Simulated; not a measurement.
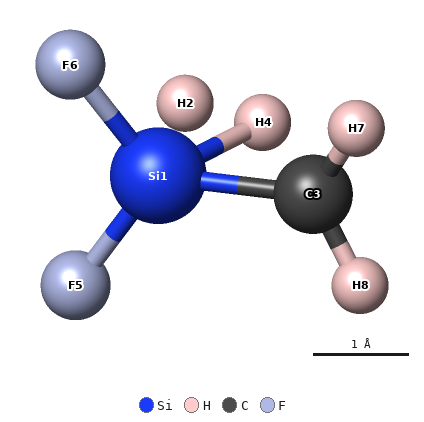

Figure 1. The structure (ball-and-stick view, seen at a tilt; atoms are numbered from 1 in the order of the input). Bond lengths as drawn: C–H 1.08 Å, C–Si 1.71 Å, F–Si 1.57 Å and H–Si 1.65 Å.

**Run report: CH4F2Si, single-point calculation**

The run: single-point calculation of CH4F2Si. Method and program: RKS PBE0-D4/def2-TZVPP.

The geometry is a transition state. The reaction was set up to form H2–H4 and to break Si1–H2 and C3–H4 (atoms counted from 1 in the order of the input); sticks are drawn by distance alone. The geometry comes from this level: PBE0-D4/def2-TZVP.

## Input
```yaml
crystal:
  periodic: [false, false, false]
  atoms:
    - {symbol: Si, position_ang: [-0.447110, 0.240376, 0.462634]}
    - {symbol: H, position_ang: [0.124243, -1.326776, 1.008074]}
    - {symbol: C, position_ang: [0.450241, 0.341300, -0.991651]}
    - {symbol: H, position_ang: [0.518445, -1.068812, 0.177344]}
    - {symbol: F, position_ang: [-0.027541, 0.957772, 1.798927]}
    - {symbol: F, position_ang: [-1.959407, -0.190086, 0.526800]}
    - {symbol: H, position_ang: [-0.017240, 0.113867, -1.943421]}
    - {symbol: H, position_ang: [1.358269, 0.932359, -1.038607]}
basis:
  gaussian: {orbitals: def2-TZVPP}
hamiltonian: {xc: pbe0, dispersion: d4}
output: {orbitals: {seedname: orbitals}}
```

Run as:
```bash
dft run in.yaml --threads 2 --pin off --events-out ev --progress --plain --max-ram 4352MiB
```

## Log
```
Functional definition: PBE0
  name "PBE0"
  cite "Adamo & Barone, J. Chem. Phys. 110, 6158 (1999) doi:10.1063/1.478522"
  cite "Perdew, Burke & Ernzerhof, Phys. Rev. Lett. 77, 3865 (1996) doi:10.1103/PhysRevLett.77.3865"
  parent pbe
  parameter a = 0.25
  parameter kappa = 0.804
  parameter beta = 0.06672455060314922
  exchange = (1 - a)*pbe_x(kappa = kappa, mu = beta*pi^2/3) + a*exact_x
  correlation = pbe_c(beta = beta)
1019 factors; their error is unknown
mean field evaluation 1: about -14397.8135 eV, gradient 6.8e1 eV
mean field evaluation 2: about -14385.2547 eV, gradient 9.0e1 eV
mean field evaluation 4: about -14407.0064 eV, gradient 7.7e0 eV
mean field evaluation 8: about -14407.1101 eV, gradient 5.1e-2 eV
mean field evaluation 16: about -14407.1434 eV, gradient 4.5e-5 eV
mean field -14407.14340554 eV, -529.4527546412 hartree, gradient 4.5e-5 eV, S^2 0.000000; 0 other end points of the search recorded, 0 dependent functions left out
reference -14407.14343135 eV, -529.4527555894 hartree; 21, 21 occupied and 170, 170 virtual orbitals, 1019 factors
Total energy: -14407.24894676 eV, -529.4566332092 hartree
```

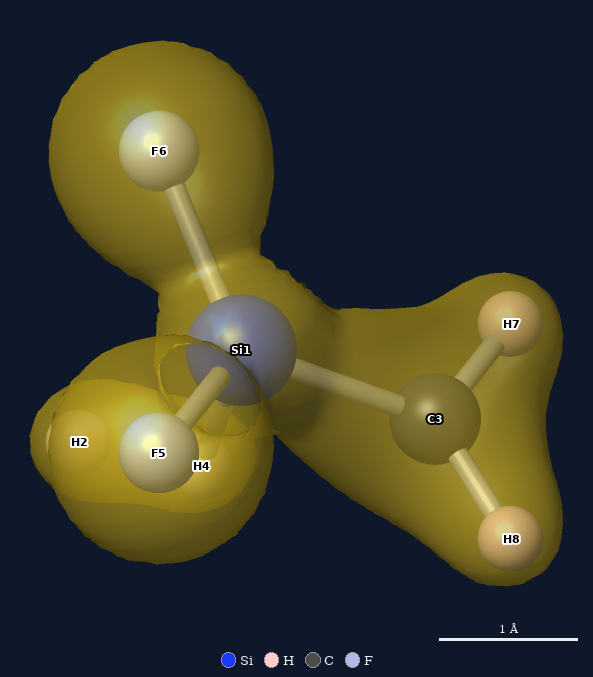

Figure 2. Isosurface of the total electron density at 0.6 e/Å³ (yellow), seen at a tilt. At this value the surface falls into two separate pieces. It is pinched off along the Si···H (1.75 Å) contacts. On the grid the lowest density along these lines, outside the cores, is 0.46 e/Å³ (Si···H, 1.75 Å), 1.1 e/Å³ (Si–F, 1.57 Å), 1.1 e/Å³ (C–Si, 1.71 Å) and 1.9 e/Å³ (C–H, 1.08 Å).

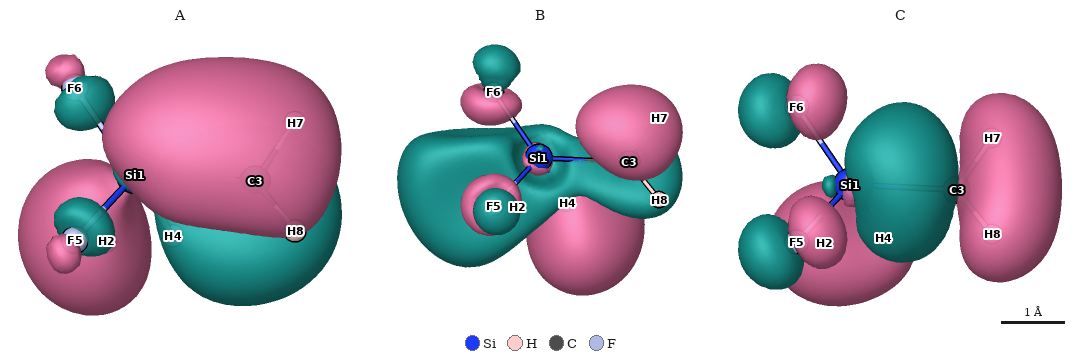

Figure 3. Three frontier orbitals at ±0.08 Å⁻³ᐟ² (teal and pink are the two phases). C is the HOMO−1 (−10.36 eV). By Hirshfeld shares it lies mainly on C3 (40 %), Si1 (20 %) and H2 (10 %). A is the HOMO (−6.41 eV). By Hirshfeld shares it lies mainly on C3 (50 %), Si1 (20 %) and H2 (10 %). B is the LUMO (0.27 eV). By Hirshfeld shares it lies mainly on Si1 (30 %), H4 (25 %), H2 (15 %) and C3 (10 %). The HOMO–LUMO gap is 6.68 eV between the orbital energies.

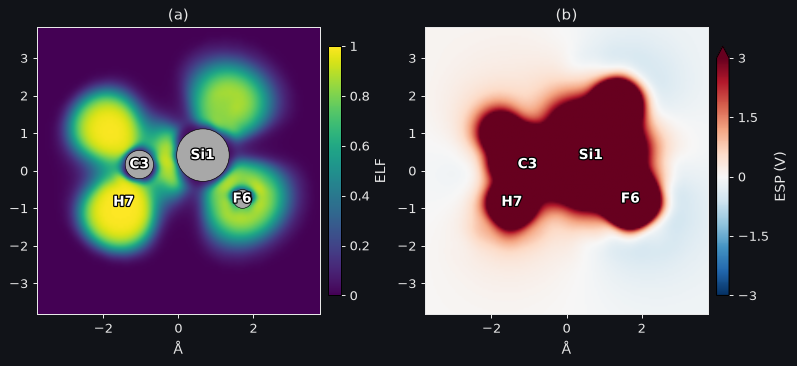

Figure 4. (a) electron localisation function; (b) molecular electrostatic potential on the plane of atoms C3, Si1 and F6. Grey discs, where drawn, cover atomic cores. The section cuts through Si, C, F and H sites. Si–F (1.57 Å): the ELF peaks at about 0.90 between the atoms. C–H (1.08 Å): the ELF climbs to about 1 towards the hydrogen, as it does in any bond to H; a covalent bond by its length.

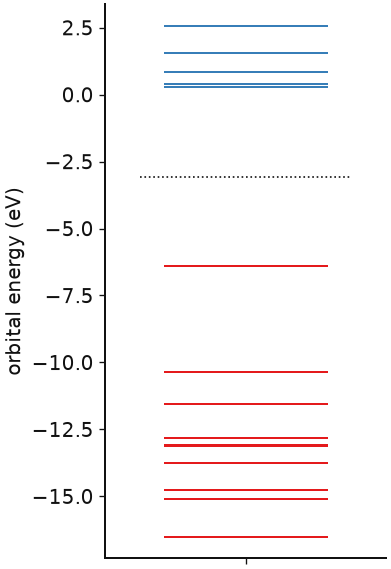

Figure 5. Orbital energies near the frontier; the dotted line parts filled from empty levels, and levels within 0.02 eV of each other stand side by side. Highest filled −6.41 eV, lowest empty 0.27 eV, 6.68 eV apart.

## Key numbers

| quantity | value |
| --- | --- |
| outcome | converged |
| total energy | −14407.2489 eV |
| mean-field energy | −14407.1434 eV |
| dispersion energy | −0.1055 eV |
| SCF solution under orbital rotations | stable |
| HOMO | −6.41 eV |
| LUMO | 0.27 eV |
| hardware | 2 threads of AMD EPYC, 15 GiB of memory available, shared host |
| wall time | 1.4 s (CPU time 2.5 s) |
| peak memory | 0.42 GiB |
